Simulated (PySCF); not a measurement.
# tert-pentyl-alcohol (C₅H₁₂O): electronic excitations at several levels of theory, part 2 of 2

PySCF 2.14.0. Atoms count from 0. The steps go on from the part before.

### Step 6. Excited states and response: B3LYP/def2-SVPD

What the job is given:

```
{"job": {"kind": "uv", "xc": "B3LYP", "basis": "def2-SVPD", "ip": true}, "charge": 0, "multiplicity": 1}
C      1.947620    -0.701016     0.267199
C      0.980738     0.326297    -0.296648
C     -0.507081    -0.031590    -0.138378
C     -1.368150     1.039482    -0.803429
C     -0.901781    -0.191741     1.322475
O     -0.766998    -1.292039    -0.739723
H      1.707298    -1.702396    -0.119933
H      2.985662    -0.462613    -0.008763
H      1.903110    -0.749089     1.365814
H      1.173714     0.453771    -1.378294
H      1.160488     1.317012     0.154895
H     -2.431798     0.767123    -0.735318
H     -1.227634     2.023666    -0.330714
H     -1.107613     1.142599    -1.870413
H     -1.971017    -0.438617     1.394338
H     -0.337681    -1.010284     1.790557
H     -0.714396     0.734477     1.885515
H     -0.580775    -1.208127    -1.681446
```

Level: TDDFT B3LYP/def2-SVPD, vertical, gas phase, core orbitals frozen in the response.

The program printed:

```text
coarse grid: 13960 points
cycle   1  E = -272.6321029306  dE =  3.447e-01  |g| = 7.416e-01  |ddm| = 1.264e+01
cycle   2  E = -272.4778874904  dE =  1.542e-01  |g| = 1.153e+00  |ddm| = 4.010e+00
cycle   3  E = -272.7497626504  dE = -2.719e-01  |g| = 1.316e-01  |ddm| = 1.847e+00
cycle   4  E = -272.7531768970  dE = -3.414e-03  |g| = 3.784e-02  |ddm| = 3.511e-01
cycle   5  E = -272.7535085683  dE = -3.317e-04  |g| = 6.664e-03  |ddm| = 1.331e-01
cycle   6  E = -272.7535171812  dE = -8.613e-06  |g| = 2.874e-03  |ddm| = 2.361e-02
final grid: 131712 points
cycle   7  E = -272.8124106212  dE = -5.994e-05  |g| = 8.677e-03  |ddm| = 5.242e-01
cycle   8  E = -272.8123940165  dE =  1.660e-05  |g| = 1.203e-02  |ddm| = 8.770e-02
cycle   9  E = -272.8124296394  dE = -3.562e-05  |g| = 8.361e-04  |ddm| = 3.240e-02
cycle  10  E = -272.8124297605  dE = -1.211e-07  |g| = 3.142e-04  |ddm| = 1.667e-03
cycle  11  E = -272.8124297790  dE = -1.848e-08  |g| = 6.644e-05  |ddm| = 8.084e-04
cycle  12  E = -272.8124297799  dE = -8.799e-10  |g| = 2.352e-05  |ddm| = 3.107e-04
converged SCF energy = -272.8124297799

Static polarisability (au): isotropic 68.728, principal 64.261 68.008 73.916

Singlet excitations
state   eV       nm        f      main configurations
  1   6.6578    186.2   0.01406   H->L 0.95
  2   7.7019    161.0   0.00260   H->L+2 0.70, H->L+1 0.22
  3   7.8593    157.8   0.00609   H->L+1 0.76, H->L+2 0.22
  4   7.9113    156.7   0.04480   H-1->L 0.97
  5   8.1302    152.5   0.01557   H->L+3 0.93
  6   8.4014    147.6   0.00547   H->L+4 0.80, H-2->L 0.10, H->L+5 0.08
  7   8.4201    147.2   0.00613   H-2->L 0.86, H->L+4 0.09
  8   8.6743    142.9   0.00256   H-3->L 0.95
  9   8.6843    142.8   0.02469   H->L+5 0.86, H->L+4 0.09
 10   8.8790    139.6   0.00797   H-1->L+2 0.48, H-1->L+1 0.43

Triplet excitations (Tamm-Dancoff, eV): 6.4550 7.5928 7.7033 7.7757
Vertical ionisation energy (delta-SCF) = 9.9252 eV
```

Run time: 4.8 min. Hardware: 1 thread of Arm Neoverse N1, shared host; peak memory 0.88 GiB.

Key values: HOMO -7.57 eV, LUMO 0.13 eV; lowest singlet 6.66 eV.

### Step 7. Excited states and response: PBE0/def2-SVPD

Same as in step 6 but for these lines:

```diff
@@ -1,2 +1,2 @@
-{"job": {"kind": "uv", "xc": "B3LYP", "basis": "def2-SVPD", "ip": true}, "charge": 0, "multiplicity": 1}
+{"job": {"kind": "uv", "xc": "PBE0", "basis": "def2-SVPD", "ip": true}, "charge": 0, "multiplicity": 1}
 C      1.947620    -0.701016     0.267199
```

With the program's defaults for keys left out, this is: TDDFT PBE0/def2-SVPD, vertical, gas phase, core orbitals frozen in the response.

The program printed:

```text
coarse grid: 13960 points
cycle   1  E = -272.3396353119  dE =  3.656e-01  |g| = 6.658e-01  |ddm| = 1.018e+01
cycle   2  E = -272.2547683640  dE =  8.487e-02  |g| = 9.463e-01  |ddm| = 3.061e+00
cycle   3  E = -272.4351903701  dE = -1.804e-01  |g| = 1.021e-01  |ddm| = 1.431e+00
cycle   4  E = -272.4372174078  dE = -2.027e-03  |g| = 3.023e-02  |ddm| = 2.312e-01
cycle   5  E = -272.4374314512  dE = -2.140e-04  |g| = 4.815e-03  |ddm| = 1.248e-01
cycle   6  E = -272.4374358792  dE = -4.428e-06  |g| = 1.999e-03  |ddm| = 1.683e-02
final grid: 131712 points
cycle   7  E = -272.4843866278  dE = -5.550e-05  |g| = 1.150e-02  |ddm| = 4.612e-01
cycle   8  E = -272.4843630539  dE =  2.357e-05  |g| = 1.562e-02  |ddm| = 1.084e-01
cycle   9  E = -272.4844177670  dE = -5.471e-05  |g| = 1.295e-03  |ddm| = 3.568e-02
cycle  10  E = -272.4844181016  dE = -3.346e-07  |g| = 2.907e-04  |ddm| = 2.241e-03
cycle  11  E = -272.4844181185  dE = -1.686e-08  |g| = 7.969e-05  |ddm| = 1.592e-03
cycle  12  E = -272.4844181199  dE = -1.382e-09  |g| = 2.576e-05  |ddm| = 4.386e-04
cycle  13  E = -272.4844181200  dE = -1.537e-10  |g| = 3.105e-06  |ddm| = 1.037e-04
converged SCF energy = -272.4844181200

Static polarisability (au): isotropic 68.129, principal 63.615 67.410 73.361

Singlet excitations
state   eV       nm        f      main configurations
  1   6.9141    179.3   0.01418   H->L 0.93
  2   8.0000    155.0   0.00403   H->L+2 0.72, H->L+1 0.14
  3   8.1736    151.7   0.03316   H-1->L 0.60, H->L+1 0.25, H->L+2 0.12
  4   8.1834    151.5   0.02038   H->L+1 0.57, H-1->L 0.35
  5   8.4293    147.1   0.01977   H->L+3 0.88
  6   8.6565    143.2   0.00733   H-2->L 0.91
  7   8.6935    142.6   0.00455   H->L+4 0.81, H->L+5 0.11
  8   8.9716    138.2   0.00252   H-3->L 0.93
  9   9.0114    137.6   0.02554   H->L+5 0.81, H->L+4 0.12
 10   9.1609    135.3   0.00917   H-1->L+2 0.56, H-1->L+1 0.32

Triplet excitations (Tamm-Dancoff, eV): 6.6806 7.8594 7.9375 8.0762
Vertical ionisation energy (delta-SCF) = 9.8977 eV
```

Run time: 3.9 min. Hardware: 1 thread of Arm Neoverse N1, shared host; peak memory 0.87 GiB.

In short: HOMO -7.79 eV, LUMO 0.44 eV; lowest singlet 6.91 eV.

### Step 8. Ultraviolet spectrum: BHandHLYP/def2-SVPD

Same as in step 7 but for these lines:

```diff
@@ -1,2 +1,2 @@
-{"job": {"kind": "uv", "xc": "PBE0", "basis": "def2-SVPD", "ip": true}, "charge": 0, "multiplicity": 1}
+{"job": {"kind": "uv", "xc": "BHandHLYP", "basis": "def2-SVPD", "ip": true}, "charge": 0, "multiplicity": 1}
 C      1.947620    -0.701016     0.267199
```

Method: TDDFT BHandHLYP/def2-SVPD, vertical, gas phase, core orbitals frozen in the response.

The program printed:

```text
coarse grid: 13960 points
cycle   1  E = -272.5153697013  dE =  5.248e-01  |g| = 6.014e-01  |ddm| = 1.041e+01
cycle   2  E = -272.5178964552  dE = -2.527e-03  |g| = 6.383e-01  |ddm| = 2.158e+00
cycle   3  E = -272.5939272556  dE = -7.603e-02  |g| = 6.623e-02  |ddm| = 9.545e-01
cycle   4  E = -272.5946664137  dE = -7.392e-04  |g| = 2.826e-02  |ddm| = 1.721e-01
cycle   5  E = -272.5948620688  dE = -1.957e-04  |g| = 3.351e-03  |ddm| = 1.211e-01
cycle   6  E = -272.5948647492  dE = -2.680e-06  |g| = 6.570e-04  |ddm| = 9.117e-03
final grid: 131712 points
cycle   7  E = -272.6341180546  dE = -2.927e-05  |g| = 3.132e-03  |ddm| = 2.820e-01
cycle   8  E = -272.6341188175  dE = -7.629e-07  |g| = 2.703e-03  |ddm| = 4.434e-02
cycle   9  E = -272.6341207002  dE = -1.883e-06  |g| = 2.253e-04  |ddm| = 7.261e-03
cycle  10  E = -272.6341207094  dE = -9.141e-09  |g| = 1.438e-04  |ddm| = 1.923e-03
cycle  11  E = -272.6341207136  dE = -4.255e-09  |g| = 2.310e-05  |ddm| = 4.126e-04
cycle  12  E = -272.6341207137  dE = -1.103e-10  |g| = 8.415e-06  |ddm| = 7.787e-05
converged SCF energy = -272.6341207137

Static polarisability (au): isotropic 66.114, principal 61.937 65.565 70.841

Singlet excitations
state   eV       nm        f      main configurations
  1   7.5431    164.4   0.01276   H->L 0.76, H->L+2 0.14
  2   8.7793    141.2   0.02114   H->L+2 0.36, H-1->L 0.32, H->L 0.15
  3   8.8902    139.5   0.04044   H-1->L 0.57, H->L+2 0.27
  4   9.1047    136.2   0.00823   H->L+1 0.85
  5   9.2626    133.9   0.04002   H->L+3 0.64, H->L+2 0.11
  6   9.3103    133.2   0.00620   H-2->L 0.79
  7   9.5780    129.4   0.00911   H->L+5 0.47, H->L+4 0.35
  8   9.7501    127.2   0.00190   H-3->L 0.50, H-1->L+2 0.23
  9   9.8629    125.7   0.02386   H-1->L+2 0.24, H-1->L+1 0.21, H->L+5 0.10
 10   9.9134    125.1   0.01559   H-1->L+2 0.20, H-3->L 0.18, H->L+4 0.14

Triplet excitations (Tamm-Dancoff, eV): 7.2558 8.5340 8.6925 8.9717
Vertical ionisation energy (delta-SCF) = 10.0944 eV
```

Run time: 3.5 min. Hardware: 1 thread of Arm Neoverse N1, shared host; peak memory 0.88 GiB.

This run: HOMO -9.34 eV, LUMO 0.95 eV; lowest singlet 7.54 eV.

### Step 9. Comparing the runs: electronic excitations

Excitations and ground-state properties, with basis size and wall time:

```
                run  lowest singlet (eV)  brightest (eV)      f  gap (eV)  α (Å³)  μ (D)  functions     time
       HF/def2-SVPD                 8.73           10.68  0.158     14.18    9.42   1.69        219     66 s
      LDA/def2-SVPD                 5.99            7.19  0.036      5.93   10.70   1.56        219  2.5 min
      PBE/def2-SVPD                 5.95            8.07  0.032      5.90   10.53   1.50        219  2.4 min
    B3LYP/def2-SVPD                 6.66            7.91  0.045      7.70   10.18   1.57        219  4.8 min
     PBE0/def2-SVPD                 6.91            8.17  0.033      8.23   10.10   1.57        219  3.9 min
BHandHLYP/def2-SVPD                 7.54            8.89  0.040     10.29    9.80   1.63        219  3.5 min
```

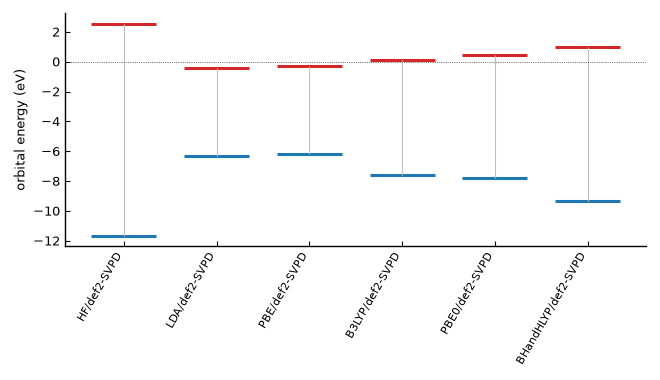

HOMO (blue) and LUMO (red) run by run.

Measured dipole: 1.70 D (unstated (gas or solution; conformer average); Muller, Mokrushina, Arlt, J. Chem. Eng. Data 57 (2012) 1231, supporting information).

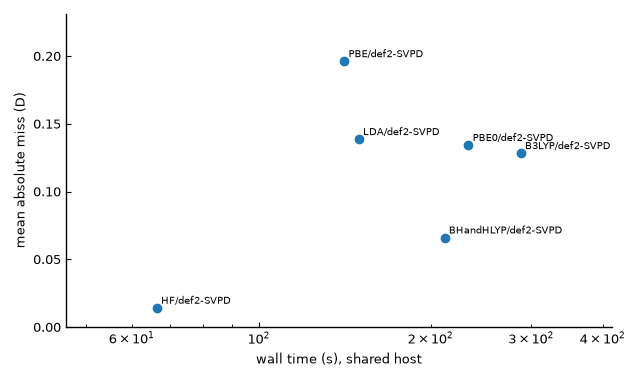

Cost against miss for the measured dipole.

### Step 10. Outcome

What follows sums up all 2 parts.

| quantity | value |
| --- | --- |
| point group | C1 |
| rotational constants (main isotopes) | 4.57, 2.62, 2.55 GHz |
| lowest singlet (HF/def2-SVPD) | 8.73 eV (142 nm), f = 0.011 |
| brightest single state of those computed | state 6, 10.68 eV, f = 0.158 |
| lowest triplet | 8.29 eV |
| vertical ionisation energy (ΔSCF) | 10.93 eV |
| range of the lowest singlet | 5.95 to 8.73 eV |

What this shows: Single values in the summary come from the first run of each kind that ended normally (HF/def2-SVPD), which need not be the best level. The start was shaken at random, so part of the energy gained undoes that. Over 8 steps the energy fell by 0.934 eV; of the close pairs, C0–C1 changed most, 1.623 to 1.519 Å. No frequency check was run at this level, so the end point may be a saddle. The lowest singlet, at 8.73 eV, is HOMO→LUMO 0.46, HOMO→LUMO+2 0.20 and is weak; of the 10 states computed, the strongest absorption comes from state 6 at 10.68 eV. The lowest triplet lies 0.44 eV below the lowest singlet (triplets in Tamm-Dancoff, singlets in full TDDFT). At HF/def2-SVPD, the highest states lie near or above the ionisation energy, where they hang on the basis. The dipole moment, 1.69 D, compares with 1.70 D measured (one conformer here). The lowest singlet runs from 5.95 eV (PBE/def2-SVPD) to 8.73 eV (HF/def2-SVPD), while the orbital gap spans 5.90 to 14.18 eV. The lowest state need not be the same one in every run. The runs solved for a few states only, so the brightest column depends on that window. For the measured dipole, HF/def2-SVPD misses least (0.01 D, 66 s) and PBE/def2-SVPD most (0.20 D, 2.4 min). One molecule ranks no method: errors cancel, and vibration and temperature are missing from all runs.
